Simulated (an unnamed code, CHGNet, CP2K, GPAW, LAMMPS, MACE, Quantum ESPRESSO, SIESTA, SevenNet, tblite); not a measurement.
## Running glassy 54P2O5-23K2O-23MgO (mol %) (64 atoms) with Quantum ESPRESSO

Aim: run glassy 54P2O5-23K2O-23MgO (mol %) (64 atoms) in Quantum ESPRESSO and see how near its forces come to a plane-wave reference.

Method: the method is named at each step, in Quantum ESPRESSO 7.5.

## 1. Starting point

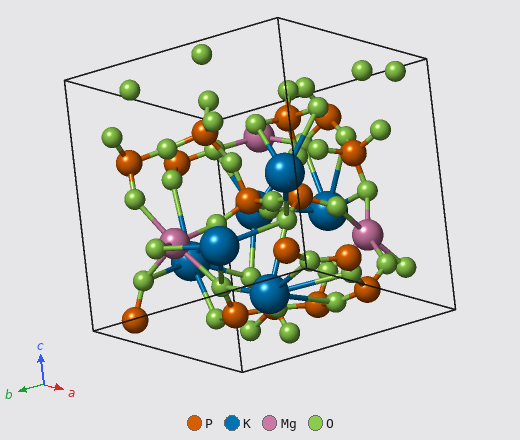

The cell as given, from a free direction (phosphorus orange, potassium blue, magnesium pink, oxygen green). Bonds to atoms that aren't drawn are left out. Some periodic images of atoms are drawn too.

The cell holds 64 atoms: 14 P, 6 K, 3 Mg and 41 O. Cell: a = 9.764 Å, b = 9.764 Å, c = 9.764 Å, α = 90.0°, β = 90.0°, γ = 90.0°. 64 atoms (14 P, 6 K, 3 Mg, 41 O) placed at random at 2.49 g/cm³, melted at 4000 K for 10 ps at fixed volume with the Morse and Coulomb pair potential with partial charges (Pedone, Malavasi, Menziani, Cormack and Segre, J. Phys. Chem. B 110, 11780 (2006)). Quenched from 4000 K to 300 K at 6 K/ps and fixed volume, held 10 ps at zero pressure, then minimised at fixed cell.

The yardstick, on the same geometry:

```
method                                           : Kohn-Sham DFT, PBE, PAW, plane waves (unnamed code); cutoff 420 eV, Γ point, fermi-dirac smearing of 0.05 eV; PAW set soft_2
r.m.s. force component                           : 1.273 eV/Å
longest force                                    : 6.469 eV/Å
pressure                                         : 3.679 GPa
gap (highest filled to lowest empty level) : 3.537 eV
SCF cycles                                       : 9
time                                             : 13 s on 4 threads of AMD EPYC 7R13 (Zen 3), shared host
CPU time                                         : 43 s
```

## 2. PBE, sssp-1.3.0-efficiency, 60/480 Ry

Method: Kohn-Sham DFT, PBE, SSSP efficiency 1.3.0 pseudopotentials, plane waves.

pw.in reads:

```
&control
  calculation = 'scf'
  pseudo_dir = './pseudo'
  outdir = './tmp'
  disk_io = 'none'
  tprnfor = .true.
  tstress = .true.
/
&system
  ibrav = 0
  nat = 64
  ntyp = 4
  ecutwfc = 60
  ecutrho = 480
  nosym = .true.
  occupations = 'smearing'
  smearing = 'fd'
  degauss = 0.003675
/
&electrons
  conv_thr = 3.2e-07
  electron_maxstep = 100
  mixing_beta = 0.4
  mixing_mode = 'plain'
  diagonalization = 'david'
/
ATOMIC_SPECIES
P 30.974 P.upf
K 39.098 K.upf
Mg 24.305 Mg.upf
O 15.999 O.upf
CELL_PARAMETERS angstrom
9.76442 0.00000 0.00000
0.00000 9.76442 0.00000
0.00000 0.00000 9.76442
ATOMIC_POSITIONS crystal
P 0.58624 0.11910 0.04195
P 0.68347 0.41500 0.07188
P 0.92381 0.42807 0.86267
P 0.95038 0.78677 0.20066
P 0.78533 0.24131 0.64908
P 0.30080 0.00149 0.09302
P 0.53568 0.57800 0.50153
P 0.67954 0.97703 0.77472
P 0.28366 0.19194 0.69372
P 0.20483 0.88369 0.67406
P 0.44126 0.28191 0.43063
P 0.47976 0.66104 0.05823
P 0.37400 0.63446 0.76122
P 0.00645 0.08602 0.09407
K 0.95527 0.49802 0.51116
K 0.59208 0.90802 0.35318
K 0.09303 0.44424 0.21602
K 0.28730 0.36844 0.03700
K 0.87019 0.77286 0.56823
K 0.10105 0.11487 0.42687
Mg 0.77369 0.21139 0.31351
Mg 0.27161 0.76346 0.33497
Mg 0.93523 0.75846 0.86834
O 0.92926 0.10263 0.96443
O 0.45309 0.68117 0.42044
O 0.44296 0.64686 0.90241
O 0.48295 0.43432 0.45554
O 0.62247 0.05202 0.90423
O 0.48262 0.59993 0.65141
O 0.87477 0.32528 0.75057
O 0.60467 0.28008 0.03475
O 0.64808 0.30952 0.65885
O 0.84499 0.23686 0.50745
O 0.96432 0.18026 0.20798
O 0.79157 0.43236 0.95914
O 0.56469 0.20041 0.38981
O 0.35613 0.62730 0.14243
O 0.43624 0.08359 0.07574
O 0.58234 0.53588 0.07346
O 0.76316 0.09182 0.70054
O 0.30509 0.76945 0.71834
O 0.35678 0.22388 0.82350
O 0.26945 0.52457 0.76010
O 0.07209 0.86083 0.74914
O 0.91649 0.70965 0.07078
O 0.68710 0.58837 0.49602
O 0.14582 0.25055 0.66134
O 0.18458 0.86347 0.52129
O 0.83885 0.80598 0.30338
O 0.29998 0.94260 0.23536
O 0.03679 0.38769 0.95629
O 0.37113 0.22576 0.56279
O 0.25810 0.03197 0.69228
O 0.54749 0.79392 0.08726
O 0.56738 0.93438 0.67955
O 0.76597 0.85674 0.81328
[... 4 atom lines left out ...]
O 0.16736 0.09097 0.07985
O 0.07292 0.72043 0.26973
O 0.93574 0.56521 0.79333
O 0.74506 0.39271 0.20918
K_POINTS gamma
```

Run with:

```bash
$ OMP_NUM_THREADS=1 mpirun -np 2 pw.x -in pw.in > output.txt
```

The program printed:

```text
Program PWSCF
     gamma-point specific algorithms are used
     Parallelization info
     sticks:   dense  smooth     PW     G-vecs:    dense   smooth      PW
     Min        6497    3253    808               557865   197255   24656
     Max        6500    3256    809               557868   197256   24661
     Sum       12997    6509   1617              1115733   394511   49317
     bravais-lattice index     =            0
     lattice parameter (alat)  =      18.4521  a.u.
     unit-cell volume          =    6282.5500 (a.u.)^3
     number of atoms/cell      =           64
     number of atomic types    =            4
     number of electrons       =       376.00
     number of Kohn-Sham states=          226
     kinetic-energy cutoff     =      60.0000  Ry
     charge density cutoff     =     480.0000  Ry
     scf convergence threshold =      3.2E-07
     mixing beta               =       0.4000
     number of iterations used =            8  plain     mixing
     Exchange-correlation= SLA  PW   PBX  PBC
                           (   1   4   3   4   0   0   0)
     crystal axes: (cart. coord. in units of alat)
               a(1) = (   1.000000   0.000000   0.000000 )
               a(2) = (   0.000000   1.000000   0.000000 )
               a(3) = (   0.000000   0.000000   1.000000 )
     reciprocal axes: (cart. coord. in units 2 pi/alat)
               b(1) = (  1.000000  0.000000  0.000000 )
               b(2) = (  0.000000  1.000000  0.000000 )
               b(3) = (  0.000000  0.000000  1.000000 )
     PseudoPot. # 1 for P :
     Pseudo is Ultrasoft + core correction, Zval =  5.0
     PseudoPot. # 2 for K :
     Pseudo is Projector augmented-wave + core cor, Zval =  9.0
     PseudoPot. # 3 for Mg:
     Pseudo is Projector augmented-wave + core cor, Zval =  2.0
     PseudoPot. # 4 for O :
     Pseudo is Projector augmented-wave + core cor, Zval =  6.0
     atomic species   valence    mass     pseudopotential
     P                 5.00    30.97400     P ( 1.00)
     K                 9.00    39.09800     K ( 1.00)
     Mg                2.00    24.30500     Mg( 1.00)
     O                 6.00    15.99900     O ( 1.00)
     No symmetry found
   Cartesian axes
     number of k points=     1  Fermi-Dirac smearing, width (Ry)=  0.0037
                       cart. coord. in units 2pi/alat
        k(    1) = (   0.0000000   0.0000000   0.0000000), wk =   2.0000000
     Dense  grid:   557867 G-vectors     FFT dimensions: ( 135, 135, 135)
     Smooth grid:   197256 G-vectors     FFT dimensions: (  96,  96,  96)
     Initial potential from superposition of free atoms
     starting charge     375.8819, renormalised to     376.0000
     Starting wfcs are  280 randomized atomic wfcs
     Self-consistent Calculation
     iteration #  1     ecut=    60.00 Ry     beta= 0.40
     total energy              =   -2683.71907451 Ry
     estimated scf accuracy    <      16.06698293 Ry
     iteration #  2     ecut=    60.00 Ry     beta= 0.40
     total energy              =   -2687.50935718 Ry
     estimated scf accuracy    <       0.77390395 Ry
     iteration #  3     ecut=    60.00 Ry     beta= 0.40
     total energy              =   -2687.60213903 Ry
     estimated scf accuracy    <       0.26208650 Ry
     iteration #  4     ecut=    60.00 Ry     beta= 0.40
     total energy              =   -2687.62252421 Ry
     estimated scf accuracy    <       0.04600434 Ry
     iteration #  5     ecut=    60.00 Ry     beta= 0.40
     total energy              =   -2687.62581307 Ry
     estimated scf accuracy    <       0.01214499 Ry
     iteration #  6     ecut=    60.00 Ry     beta= 0.40
     negative rho (up, down):  1.438E-07 0.000E+00
     total energy              =   -2687.62545487 Ry
     estimated scf accuracy    <       0.00238378 Ry
     iteration #  7     ecut=    60.00 Ry     beta= 0.40
     negative rho (up, down):  1.692E-08 0.000E+00
     total energy              =   -2687.62702005 Ry
     estimated scf accuracy    <       0.00181515 Ry
     iteration #  8     ecut=    60.00 Ry     beta= 0.40
     total energy              =   -2687.62715149 Ry
     estimated scf accuracy    <       0.00014801 Ry
     iteration #  9     ecut=    60.00 Ry     beta= 0.40
     total energy              =   -2687.62722676 Ry
     estimated scf accuracy    <       0.00002881 Ry
     iteration # 10     ecut=    60.00 Ry     beta= 0.40
     total energy              =   -2687.62722366 Ry
     estimated scf accuracy    <       0.00000981 Ry
     iteration # 11     ecut=    60.00 Ry     beta= 0.40
     total energy              =   -2687.62722680 Ry
     estimated scf accuracy    <       0.00000076 Ry
     iteration # 12     ecut=    60.00 Ry     beta= 0.40
     End of self-consistent calculation
          k = 0.0000 0.0000 0.0000 ( 24659 PWs)   bands (ev):
   -26.7035 -26.3331 -25.6325 -25.0735 -24.9557 -24.4095 -20.4506 -19.8687
   -19.6342 -19.3546 -19.0369 -18.9612 -18.7680 -18.5779 -18.4862 -18.2350
   -18.0466 -17.7358 -17.5742 -17.4146 -17.1923 -16.6598 -16.4536 -16.3588
   -16.1613 -15.9449 -15.9228 -15.8687 -15.7434 -15.5688 -15.4492 -15.3806
   -15.2597 -15.0239 -14.8555 -14.7427 -14.5321 -14.4412 -14.3016 -14.2033
   -14.1768 -14.0927 -14.0374 -13.9974 -13.7115 -13.6998 -13.5272 -10.6202
   -10.5242 -10.3825 -10.1162 -10.0604  -9.8762  -9.7266  -9.7148  -9.5181
    -9.1763  -9.0847  -9.0564  -8.8638  -8.6669  -8.5926  -8.5429  -8.5197
    -8.5066  -8.4197  -8.3913  -8.3226  -8.0272  -8.0187  -7.9370  -7.8563
    -7.8044  -7.4079  -7.3696  -7.3239  -6.6995  -6.6314  -6.2789  -6.0847
    -4.0555  -3.7595  -3.5963  -3.3660  -3.2904  -3.1648  -3.0459  -2.9976
    -2.9845  -2.9009  -2.8429  -2.7285  -2.6897  -2.6553  -2.6148  -2.5216
[...]
3.2741   3.3334   3.3919   3.4712   7.0120   7.8808   8.3901   8.5737
     8.8119   9.0321   9.1378   9.1971   9.4211   9.4514   9.6185   9.7992
     9.8253   9.9665  10.0971  10.1280  10.2601  10.3232  10.3842  10.4061
    10.5009  10.5320  10.5810  10.6743  10.7453  10.8225  10.8963  10.9210
    11.0075  11.1183  11.1863  11.2532  11.3243  11.3671  11.3956  11.4581
    11.5058  11.6155
     the Fermi energy is     4.7432 ev
!    total energy              =   -2687.62722706 Ry
     estimated scf accuracy    <       0.00000010 Ry
     smearing contrib. (-TS)   =      -0.00000000 Ry
     internal energy E=F+TS    =   -2687.62722706 Ry
     The total energy is F=E-TS. E is the sum of the following terms:
     one-electron contribution =   -1027.42561947 Ry
     hartree contribution      =     702.39206411 Ry
     xc contribution           =    -446.68864258 Ry
     ewald contribution        =   -1099.97830613 Ry
     one-center paw contrib.   =    -815.92672300 Ry
     convergence has been achieved in  12 iterations
     Forces acting on atoms (cartesian axes, Ry/au):
     atom    1 type  1   force =     0.09534496   -0.03616014    0.05188895
     atom    2 type  1   force =     0.04586479   -0.01219901    0.03345796
     atom    3 type  1   force =     0.05865255   -0.00524868    0.04116637
     atom    4 type  1   force =    -0.03014475   -0.00308759   -0.00901850
     atom    5 type  1   force =    -0.22199992    0.06947823    0.01389114
     atom    6 type  1   force =    -0.08139510   -0.22451156   -0.05713910
     atom    7 type  1   force =    -0.00017439    0.03348871   -0.04338235
     atom    8 type  1   force =    -0.07722764   -0.07602766   -0.08919213
     atom    9 type  1   force =    -0.05006876    0.08492535    0.07897338
     atom   10 type  1   force =    -0.06641921    0.01681580   -0.03916105
     atom   11 type  1   force =    -0.01367482   -0.03817534   -0.05784056
     atom   12 type  1   force =    -0.04095713    0.14098530    0.06925190
[...]
atom   60 type  4   force =     0.03251632    0.01486102    0.01283061
     atom   61 type  4   force =     0.04131035    0.11984755    0.00009370
     atom   62 type  4   force =     0.09809951   -0.04221677    0.05169566
     atom   63 type  4   force =    -0.01218219    0.04996625   -0.03387107
     atom   64 type  4   force =     0.02386727   -0.00059937    0.03906013
     Total force =     0.687647     Total SCF correction =     0.000813
     Computing stress (Cartesian axis) and pressure
          total   stress  (Ry/bohr**3)                   (kbar)     P=       41.91
   0.00027371   0.00000552  -0.00003225           40.26        0.81       -4.74
   0.00000552   0.00032144  -0.00001596            0.81       47.29       -2.35
  -0.00003225  -0.00001596   0.00025964           -4.74       -2.35       38.19
     Message from routine punch:
     Nothing written, as per user request (disk_io='none')
```

Banners, paths, timers and routine set-up lines are dropped from the logs unmarked, and long logs keep their key lines alone; longer cuts are marked.

Compared with the plane-wave run:

* r.m.s. force component: 1.276 eV/Å
* r.m.s. difference of force components: 100 meV/Å
* longest difference of force vectors: 276.3 meV/Å
* force difference over r.m.s. force: 7.859 %
* slope of forces against the reference's: 0.9995
* correlation of force components: 0.9969
* gap (highest filled to lowest empty level): 3.541 eV
* gap difference: 0.0039 eV
* pressure: 4.191 GPa
* pressure difference: 0.5127 GPa

Length of the force difference by element (eV/Å):

| element | atoms | mean | most |
| --- | --- | --- | --- |
| K | 6 | 0.0026 | 0.0036 |
| Mg | 3 | 0.018 | 0.02 |
| O | 41 | 0.17 | 0.28 |
| P | 14 | 0.13 | 0.16 |

Levels nearest the highest filled one (eV from it): -0.70, -0.65, -0.64, -0.55, -0.39, -0.32, -0.30, -0.26, -0.20, -0.14, -0.08, 0.00, 3.54, 4.41, 4.92, 5.10, 5.34, 5.56, 5.67, 5.73, 5.95, 5.98, 6.15, 6.33.

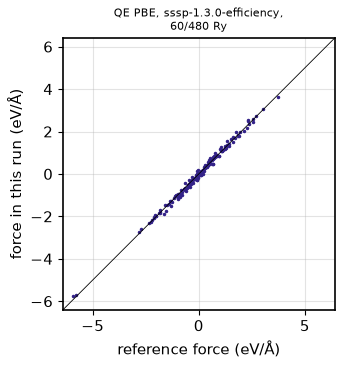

Force components against those of the reference; the line marks equality.

The surroundings of Mg23, one of the 3 Mg atoms, nearest first, numbered as they follow in the input and with coordinates relative to it.

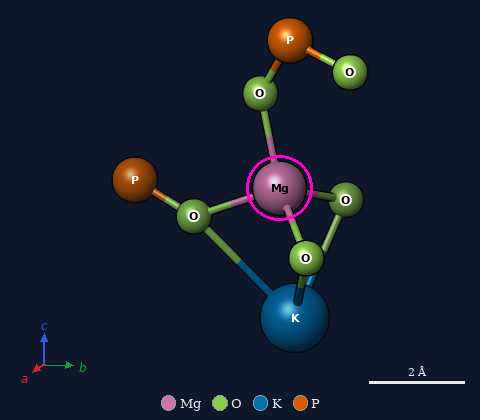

The atoms of the table, within 3.3 Å (arrows a, b, c point along x, y, z); some may hide others; the central atom is ringed.

| atom | x | y | z | distance (Å) | Fx | Fy | Fz (eV/Å) |
| --- | --- | --- | --- | --- | --- | --- | --- |
| Mg23 | 0.00 | 0.00 | 0.00 | 0.00 | 0.21 | 0.37 | 1.28 |
| O56 | -1.65 | 0.96 | -0.54 | 1.99 | 1.75 | -0.61 | 0.72 |
| O63 | 0.00 | -1.89 | -0.73 | 2.02 | -0.31 | 1.28 | -0.87 |
| O44 | 1.34 | 1.00 | -1.16 | 2.03 | -0.98 | -0.35 | 0.85 |
| O45 | -0.18 | -0.48 | 1.98 | 2.04 | -0.22 | -0.63 | -1.75 |
| K19 | -0.64 | 0.14 | -2.93 | 3.00 | -0.33 | 0.74 | -0.38 |
| P3 | -0.11 | -3.23 | -0.06 | 3.23 | 1.51 | -0.13 | 1.06 |
| P4 | 0.15 | 0.28 | 3.24 | 3.26 | -0.78 | -0.08 | -0.23 |
| O60 | 0.54 | 1.72 | 2.73 | 3.28 | 0.84 | 0.38 | 0.33 |

Forces lie 7.9 % from the reference's.

## 3. PBE, sssp-1.3.0-efficiency, 60/480 Ry, cg

Method: Kohn-Sham DFT, PBE, SSSP efficiency 1.3.0 pseudopotentials, plane waves.

Edit pw.in of step 2 so:

```diff
@@ -24,3 +24,3 @@
   mixing_mode = 'plain'
-  diagonalization = 'david'
+  diagonalization = 'cg'
 /
```

Run with:

```bash
$ OMP_NUM_THREADS=1 mpirun -np 4 pw.x -in pw.in > output.txt
```

The program printed:

```text
[banner, memory and clock lines left out]
Program PWSCF
     gamma-point specific algorithms are used
     one sub-group per band group will be used
     bravais-lattice index     =            0
[... lines left out ...]
     total energy              =   -2687.59569527 Ry
[... lines left out ...]
     c_bands:  2 eigenvalues not converged
[... lines left out ...]
     c_bands:  4 eigenvalues not converged
[... lines left out ...]
     c_bands:  3 eigenvalues not converged
[... lines left out ...]
     total energy              =   -2687.62721277 Ry
[... lines left out ...]
     total energy              =   -2687.62722646 Ry
[... lines left out ...]
     the Fermi energy is     4.7889 ev
!    total energy              =   -2687.62722697 Ry
[... lines left out ...]
     smearing contrib. (-TS)   =      -0.00000000 Ry
     internal energy E=F+TS    =   -2687.62722697 Ry
     The total energy is F=E-TS. E is the sum of the following terms:
     one-electron contribution =   -1027.42787820 Ry
     hartree contribution      =     702.39503131 Ry
     xc contribution           =    -446.68932021 Ry
     ewald contribution        =   -1099.97830613 Ry
     one-center paw contrib.   =    -815.92675374 Ry
     convergence has been achieved in  11 iterations
     Forces acting on atoms (cartesian axes, Ry/au):
     atom    1 type  1   force =     0.09534815   -0.03616107    0.05189230
     atom    2 type  1   force =     0.04586570   -0.01220018    0.03346018
     atom    3 type  1   force =     0.05865441   -0.00523720    0.04116610
[...]
atom   63 type  4   force =    -0.01218472    0.04996018   -0.03386781
     atom   64 type  4   force =     0.02386580   -0.00060174    0.03906173
     Total force =     0.687664     Total SCF correction =     0.000891
     Computing stress (Cartesian axis) and pressure
          total   stress  (Ry/bohr**3)                   (kbar)     P=       41.98
   0.00027421   0.00000551  -0.00003225           40.34        0.81       -4.74
   0.00000551   0.00032189  -0.00001598            0.81       47.35       -2.35
  -0.00003225  -0.00001598   0.00026010           -4.74       -2.35       38.26
     Message from routine punch:
     Nothing written, as per user request (disk_io='none')
```

Numbers from this run, and their distance from the reference:

- r.m.s. force component: 1.276 eV/Å
- r.m.s. difference of force components: 100.1 meV/Å
- longest difference of force vectors: 276.9 meV/Å
- force difference over r.m.s. force: 7.862 %
- slope of forces against the reference's: 0.9995
- correlation of force components: 0.9969
- gap (highest filled to lowest empty level): 3.541 eV
- gap difference: 0.0041 eV
- pressure: 4.198 GPa
- pressure difference: 0.5197 GPa
- energy less the same-level run's: 0 meV/atom
- r.m.s. force difference from the same-level run: 0.187 meV/Å

Against the first run (7.9 %), the force difference from the reference is 7.9 %: another solver or mixer reaches the same state.

The run ends at a pressure of 4.20 GPa, with forces up to 6.3 eV/Å.

## 4. Side by side

Differences are against the plane-wave reference, forces as r.m.s. over components; share is that over the reference's r.m.s. force, slope the least-squares factor from reference forces to these. Total energies of different programs have different zeros and aren't compared.

| run | Δ force, r.m.s. (meV/Å) | share (%) | slope | Δ pressure (GPa) | Δ gap (eV) | cores | CPU time | memory (GiB) |
| --- | --- | --- | --- | --- | --- | --- | --- | --- |
| reference | - | - | - | - | - | 4 | 43 s | 1.2 |
| QE PBE, sssp-1.3.0-efficiency, 60/480 Ry | 100 | 7.86 | 1.000 | 0.513 | 0.0039 | 2 | - | - |
| QE PBE, sssp-1.3.0-efficiency, 60/480 Ry, cg | 100 | 7.86 | 1.000 | 0.520 | 0.0041 | 4 | - | - |

CPU time is summed over cores on a shared host, where runs went side by side, so it is rough.

Within one program, basis, potentials and functional, energies share a zero. Each run against its twin at the usual cutoff or grid and solver:

| run | twin | Δ energy (meV/atom) | Δ force, r.m.s. (meV/Å) |
| --- | --- | --- | --- |
| QE PBE, sssp-1.3.0-efficiency, 60/480 Ry, cg | sssp-1.3.0-efficiency, 60/480 Ry | 0 | 0.187 |

## 5. What came out

| Quantity | Value |
| --- | --- |
| nearest in forces | a tie at 7.9 % of 2 runs: QE PBE, sssp-1.3.0-efficiency, 60/480 Ry; QE PBE, sssp-1.3.0-efficiency, 60/480 Ry, cg |

PBE on plane waves or a grid with other potentials, cutoffs or grids differs from the reference by 7.9 % in each run of the r.m.s. force; potentials, valence shells or grid differ, and the table alone doesn't part them (QE's 60 Ry are 816 eV, against the reference's 420 eV). PBE gaps agree with the reference's 3.54 eV within 0.005 eV. The potentials hold different valence shells: 400 electrons in the reference, 376 in Quantum ESPRESSO with SSSP; this bears on differences. The quench rate of 6 K/ps is many orders above laboratory rates, so the cell is likely richer in defects and strain than a real sample. The network of bonds at the start is that of the classical potential that made the cell, and needn't be the one that DFT or experiment would give. The reference's pressure of 3.7 GPa belongs to a cell and atoms that aren't relaxed at this level. The electronic-structure runs sample only Γ, in a cell whose shortest periodic width is 10 Å.

[Also dropped from logs without a mark: logging warnings of Python, and SIESTA's first energy breakdown and zero terms.]

[Logs are printed without paths, hosts, clocks, repeated set-up lines and the standing remarks that a program may print on its own settings, such as how far it seeks lower states.]

[Hosts, paths, dates, database ids (printed as entryN), source tags and the programs' standing remarks are cut or masked in the printed files.]
